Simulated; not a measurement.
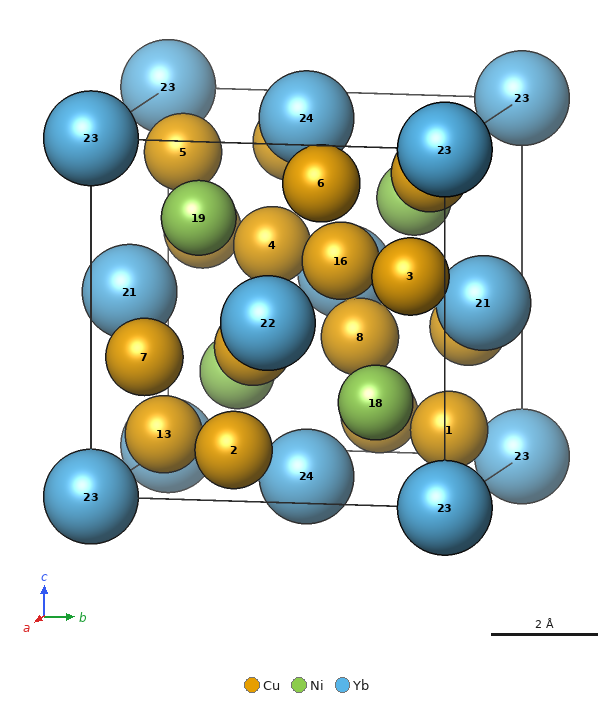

Figure 1. The structure (spheres-only view of the cell of the calculation, seen slightly off an axis; atoms are numbered from 1 in the order of the input). An atom can appear more than once, as a periodic image.

**Single-point calculation, with input and output: YbCu₄Ni (part 1 of 2)**

System: YbCu₄Ni (24 atoms in the cell).
Method: DFT, PBEsol, plane waves, PAW, no spin polarisation.

The structure derives from a Materials Project entry. Figures and captions count atoms from 1; the log counts them from 0 in places.

**Output**
```
Engine: dft, aarch64-unknown-linux-gnu
Pseudopotentials: kind: paw
Pseudopotential: Cu, paw, valence charge 19, recommended cutoff 420 eV (normal), Cu.paw
Pseudopotential: Ni, paw, valence charge 18, recommended cutoff 420 eV (normal), Ni.paw
Pseudopotential: Yb, paw, valence charge 24, recommended cutoff 420 eV (normal), Yb.paw
Functional definition: PBEsol
  exchange = pbesol_x
  correlation = pbesol_c
Crystal: 24 atoms, lattice volume = 323.094 Å³
Basis set: ecut = 420 eV, 6355 PW (Γ), exchange–correlation on 96×96×96 points (8 copies of the dense FFT grid, shifted against one another)
Bands: 284, of which v1, the nominal top of the filled ones, is band 236 counted from 1 (235 counted from 0)
Symmetry: 96 space group operations
Space group: F-43m (ITA 216), of the structure as read, at distance tolerance 6.9e-5 Å
k-points: 4 of 27 (time reversal used)
Non-local potential: Cu, projectors of the file, l = 0: 3, l = 1: 2, l = 2: 3, l = 3: 1
Non-local potential: Ni, projectors of the file, l = 0: 3, l = 1: 2, l = 2: 3, l = 3: 1
Non-local potential: Yb, projectors of the file, l = 0: 3, l = 1: 2, l = 2: 2, l = 3: 3
PAW form: soft (Blöchl's): semilocal exchange-correlation on the pseudo side does not see the compensation charge
PAW frozen core: Cu, regenerated for the run's functional, and the local potential with it (the file was generated under x = pbe(κ = 0.804, μ = 0.2195149727645171), c = pbe(β = 0.06672455060314922))
PAW frozen core: Ni, regenerated for the run's functional, and the local potential with it (the file was generated under x = pbe(κ = 0.804, μ = 0.2195149727645171), c = pbe(β = 0.06672455060314922))
PAW frozen core: Yb, regenerated for the run's functional, and the local potential with it (the file was generated under x = pbe(κ = 0.804, μ = 0.2195149727645171), c = pbe(β = 0.06672455060314922))
PAW one-centre angular grid: Cu, 590 points (default); XC on 64 Gauss nodes
PAW one-centre angular grid: Ni, 590 points (default); XC on 64 Gauss nodes
PAW one-centre angular grid: Yb, 590 points (default); XC on 64 Gauss nodes
Initial density: superposition of atomic densities (chi_scale 0.1, normalization cell, long waves kept (reshape's long-wave potential 0.00 eV rms))
Initial wavefunctions: pseudopotential atomic-orbital guess
Functional: x = pbesol(κ = 0.804, μ = 0.12345679012345678), c = pbesol(β = 0.046)
SCF iter   1: F=—  HF=-183395.605281 eV  |F-HF|=—  |Δ(HF+E_count)|=         —  Δρ=4.35e-1  dr2=4.82e2  ethr=3.10e-3  ⟨swp⟩=4.2  Hψ=4472  notcnv=0  defer=44
preconditioner: auto → Resta (q_TF=auto, 2.906 Å⁻¹)  ε∞=17.8  [insulator: Δε(μ)=0.145 eV  Ē_g=8.791 eV  σ=0.025 eV  W_gap=0.67  n_scr=146 (ndim 8)  ℏωp=36.0 eV  f_vac=0.000  D(μ)=62.12/eV (n_scr^D=1140)  ε∞_Penn≈17.8]
SCF iter   2: F=—  HF=-183358.474576 eV  |F-HF|=—  |Δ(HF+E_count)|=    3.71e1  S|Δr|=    0.00e0  Δρ=1.46e-1  dr2=6.03e1  ethr=3.10e-3  ⟨swp⟩=3.8  Hψ=2294  notcnv=0  defer=168
preconditioner: auto → Kerker (q_TF=auto, 2.906 Å⁻¹)  [metal: Δε(μ)=0.232 eV  Ē_g=9.057 eV  σ=0.025 eV  W_gap=0.50  n_scr=146 (ndim 8)  ℏωp=36.0 eV  f_vac=0.000  D(μ)=52.40/eV (n_scr^D=894)]
SCF iter   3: F=—  HF=-183350.259866 eV  |F-HF|=—  |Δ(HF+E_count)|=    8.21e0  S|Δr|=    0.00e0  Δρ=5.74e-2  dr2=9.64e0  ethr=3.10e-3  ⟨swp⟩=2.8  Hψ=1565  notcnv=0  defer=160
SCF iter   4: F=—  HF=-183348.265098 eV  |F-HF|=—  |Δ(HF+E_count)|=    1.99e0  S|Δr|=    0.00e0  Δρ=1.62e-2  dr2=9.21e-1  ethr=2.04e-3  ⟨swp⟩=2.2  Hψ=2251  notcnv=0  defer=160
SCF iter   5: F=—  HF=-183348.299911 eV  |F-HF|=—  |Δ(HF+E_count)|=   3.48e-2  S|Δr|=    0.00e0  Δρ=1.59e-2  dr2=6.54e-1  ethr=1.95e-4  ⟨swp⟩=3.0  Hψ=1968  notcnv=0  defer=160
SCF iter   6: F=—  HF=-183348.262127 eV  |F-HF|=—  |Δ(HF+E_count)|=   3.78e-2  S|Δr|=    0.00e0  Δρ=8.14e-3  dr2=1.36e-1  ethr=1.39e-4  ⟨swp⟩=2.2  Hψ=1563  notcnv=0  defer=160
SCF iter   7: F=—  HF=-183348.245463 eV  |F-HF|=—  |Δ(HF+E_count)|=   1.67e-2  S|Δr|=    0.00e0  Δρ=5.40e-3  dr2=1.08e-1  ethr=2.88e-5  ⟨swp⟩=3.0  Hψ=1937  notcnv=0  defer=160
SCF iter   8: F=—  HF=-183348.240941 eV  |F-HF|=—  |Δ(HF+E_count)|=   4.52e-3  S|Δr|=    0.00e0  Δρ=1.73e-3  dr2=7.89e-3  ethr=2.29e-5  ⟨swp⟩=2.0  Hψ=1746  notcnv=0  defer=160
SCF iter   9: F=—  HF=-183348.239569 eV  |F-HF|=—  |Δ(HF+E_count)|=   1.37e-3  S|Δr|=    0.00e0  Δρ=3.52e-4  dr2=5.63e-4  ethr=1.67e-6  ⟨swp⟩=2.0  Hψ=1696  notcnv=0  defer=160
SCF iter  10: F=—  HF=-183348.239395 eV  |F-HF|=—  |Δ(HF+E_count)|=   1.74e-4  S|Δr|=    0.00e0  Δρ=2.93e-4  dr2=3.23e-4  ethr=1.19e-7  ⟨swp⟩=2.0  Hψ=1851  notcnv=0  defer=160
SCF iter  11: F=—  HF=-183348.239371 eV  |F-HF|=—  |Δ(HF+E_count)|=   2.37e-5  S|Δr|=    0.00e0  Δρ=4.93e-5  dr2=1.15e-5  ethr=6.84e-8  ⟨swp⟩=2.0  Hψ=1604  notcnv=0  defer=160
SCF iter  12: F=—  HF=-183348.238893 eV  |F-HF|=—  |Δ(HF+E_count)|=   4.78e-4  S|Δr|=    0.00e0  Δρ=1.38e-5  dr2=6.11e-7  ethr=2.43e-9  ⟨swp⟩=2.2  Hψ=1892  notcnv=0  defer=160
SCF iter  13: F=—  HF=-183348.238893 eV  |F-HF|=—  |Δ(HF+E_count)|=   2.08e-8  S|Δr|=    0.00e0  Δρ=6.34e-6  dr2=9.78e-8  ethr=2.12e-11  ⟨swp⟩=13.5  Hψ=7582  notcnv=0
SCF iter  14: F=-183348.238893 eV  HF=-183348.238893 eV  |F-HF|=5.76e-9  |Δ(HF+E_count)|=   4.27e-8  S|Δr|=    0.00e0  Δρ=1.86e-6  dr2=1.16e-8  ethr=2.07e-11  ⟨swp⟩=5.2  Hψ=4722  notcnv=0
SCF 1 converged in 14 iterations: F = -183348.238893 eV  dr2 = 1.16e-8
  greatest PAW one-centre occupation: 1.001 electrons in one spin orbital (limit 2), on the Ni atom at site 19 (counted from 0), in its partial waves of l = 1
```

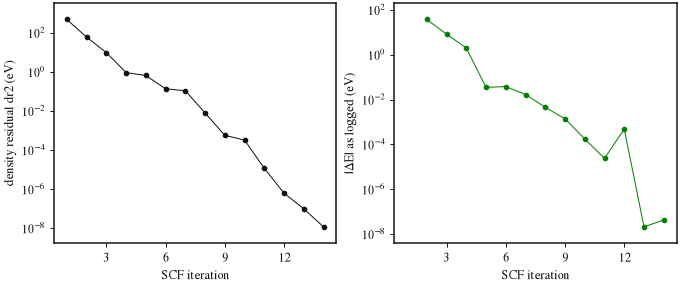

Figure 2. Convergence of the self-consistent field: density residual dr2 and size of the energy change against the SCF iteration. The residual falls at every step.

```
SCF converged after 14 iterations
Stability not checked: this state was not tested for a lower state beside it, because cold or Methfessel-Paxton smearing, or corrected tetrahedra, fill the levels in a way that the test cannot read (fill_not_monotonic; see scf.lower_state_search)
Free energy (F): -183348.238893 eV
Harris-Foulkes:  -183348.238893 eV  (|F-HF|=5.76e-9)
Internal energy: -183348.238963 eV  (E = F + TS)
E sigma→0 (E₀):  -183348.238916 eV
Entropy (-TS):   0.000070 eV (0.003 meV/atom)
Fermi energy:    16.864895 eV
Step filling:    the computed levels leave a gap of 0.0000 eV = 0.0 smearing widths at the electron count; against every level under it full and every level over it empty, smearing changes F+E_penalty+E_count by -5.330 meV and its σ→0 estimate by -5.353 meV
--- Per-component energies (eV) ---
  E_band       = -6308.923493
  E_kinetic    = 7413.322617
  E_local      = -101276.222051  (includes V_loc(G=0)·N_el)
  E_nonlocal   = 10948.951308
  E_hartree    = 44243.561482
  E_xc         = -2433.922080
  E_vxc        = -3125.361664  (∫ρ·V_xc dr)
  E_paw        = -61303.983278  (= ΣΔE_a)
  E_vpaw       = -8756.717355  (= ΣTr[D̂ρ^β])
  E_aug_tail   = 0.005909  (compensation charges beyond the density's cutoff)
  E_ewald      = -80948.558037
  E_core_change = 8.605167  (= ΣΔE_core)
  E_smearing   = 0.000070  (= −TS)
  E_closure    = -0.000000  (closes the sum)
  Σ components = -183348.238893   (vs F -183348.238893, Δ=0.00e0)
--- Forces (eV/Å), atoms counted from 1 ---
  atom   1  Cu     0.00723233    -0.00723233     0.00723233
  atom   2  Cu     0.00723233    -0.00723233     0.00723233
  atom   3  Cu     0.00723233    -0.00723233     0.00723233
  atom   4  Cu     0.00723233    -0.00723233     0.00723233
  atom   5  Cu     0.00723233     0.00723233    -0.00723233
  atom   6  Cu     0.00723233     0.00723233    -0.00723233
  atom   7  Cu     0.00723233     0.00723233    -0.00723233
  atom   8  Cu     0.00723233     0.00723233    -0.00723233
  atom   9  Cu    -0.00723233    -0.00723233    -0.00723233
  atom  10  Cu    -0.00723233    -0.00723233    -0.00723233
  atom  11  Cu    -0.00723233    -0.00723233    -0.00723233
  atom  12  Cu    -0.00723233    -0.00723233    -0.00723233
  atom  13  Cu    -0.00723233     0.00723233     0.00723233
  atom  14  Cu    -0.00723233     0.00723233     0.00723233
  atom  15  Cu    -0.00723233     0.00723233     0.00723233
  atom  16  Cu    -0.00723233     0.00723233     0.00723233
  atom  17  Ni     0.00000000    -0.00000000    -0.00000000
  atom  18  Ni     0.00000000    -0.00000000     0.00000000
  atom  19  Ni     0.00000000     0.00000000     0.00000000
  atom  20  Ni     0.00000000    -0.00000000    -0.00000000
  atom  21  Yb     0.00000000     0.00000000    -0.00000000
  atom  22  Yb     0.00000000     0.00000000     0.00000000
  atom  23  Yb     0.00000000     0.00000000     0.00000000
  atom  24  Yb     0.00000000    -0.00000000     0.00000000
  max |Σ_I F_I| component: 6.10e-17 eV/Å
--- Stress (GPa, compression-positive) ---
       -0.033378       0.000000       0.000000
       -0.000000      -0.033378       0.000000
       -0.000000       0.000000      -0.033378
  P = ⅓ Tr σ = -0.0334 GPa (-0.334 kbar)
--- Band table (eV) ---
  k-point 0: bands = ["-95.6537", "-95.6476", "-95.6476", "-95.6476", "-95.6423", "-95.6423", "-95.6423", "-95.6362", "-95.6352", "-95.6352", ... 74 levels left out ..., "-6.4503", "-6.4503", "-6.4503", "-6.4366", "-6.4366", "-6.4366", "-6.4332", "-6.4328", "-6.4328", "-6.4328", "-6.4258", "-6.4258", "8.5046", "10.5151", "10.5151", "10.5151", "11.6639", "11.6639", "11.6639", "11.7302", "12.2393", "12.2664", "12.2664", "12.2664", "12.2826", "12.2826", "12.6834", "12.6834", "12.6834",
      "12.8846", "12.8846", "12.8846", "12.8920", "12.8920", "12.8920", "12.9186", "13.0084", "13.0084", "13.0091", "13.0091", "13.0091", "13.0995", "13.0995", "13.1026", "13.1026", "13.1026", "13.2852", "13.2852", "13.2852", "13.3745", "13.3745", "13.3745", "13.5645", "13.5645", "13.5645", "13.5750", "13.5750", "13.5750", "13.5995", "13.5995", "13.5995", "13.7260", "13.7260", "13.7260", "13.8043", "13.8043", "13.8043", "13.9244", "13.9244",
      "13.9244", "14.1415", "14.1415", "14.1415", "14.1812", "14.1812", "14.1812", "14.2365", "14.2970", "14.2970", "14.3666", "14.3666", "14.4212", "14.4212", "14.4212", "14.4443", "14.4721", "14.4721", "14.4949", "14.4949", "14.4949", "14.5328", "14.5328", "14.5328", "14.7139", "14.7139", "14.7139", "14.9294", "14.9294", "15.2412", "15.2978", "15.2978", "15.2978", "15.3404", "15.6111", "15.6111", "15.7577", "15.7577", "15.7577", "15.8289",
      "15.8840", "15.8840", "16.0172", "16.0172", "16.0172", "16.0721", "16.0721", "16.0721", "16.0725", "16.0725", "16.0725", "16.3831", "16.3831", "16.3831", "16.5288", "16.5934", "16.5934", "16.6121", "16.6121", "16.6121", "16.6186", "16.6186", "16.6186", "16.6436", "16.6523", "16.6523", "16.6527", "16.6585", "16.6585", "16.6585", "16.6708", "16.6708", "16.6708", "16.6844", "16.6844", "16.6844", "16.6925", "16.6925", "16.6925", "16.7222",
      "16.7222", "16.7222", "17.1391", "17.1391", "17.2800", "17.2800", "17.2800", "17.3457", "17.3457", "17.3457", "17.5645", "19.2057", "19.2057", "19.3633", "19.3633", "19.3633", "20.4379", "20.4379", "20.4379", "21.1112", "21.1112", "21.1112", "21.2636", "21.2636", "21.2636", "21.6020", "21.7376", "21.7376", "22.2317", "22.3221", "22.3221", "22.3221", "24.5379", "24.7547", "24.7547", "24.7715", "24.7715", "24.7715", "25.5424", "25.5424",
      "25.5424", "25.6444", "25.6444", "25.6444", "26.8739", "26.8739", "26.8739", "27.0983", "27.0983", "27.0983", "27.2320"]
```

Cost: the run behind this (24 atoms in its input) took 12 s (wall time) on 8 threads of Arm Neoverse V2, with a peak memory of 2 GiB. Launch command: `dft run input.yaml --threads 8 --pin off --max-ram 14336MiB --backend cpu --events-out ev --progress --plain --runs-dir out`. The host was shared, so the time is rough. The program was a development build.
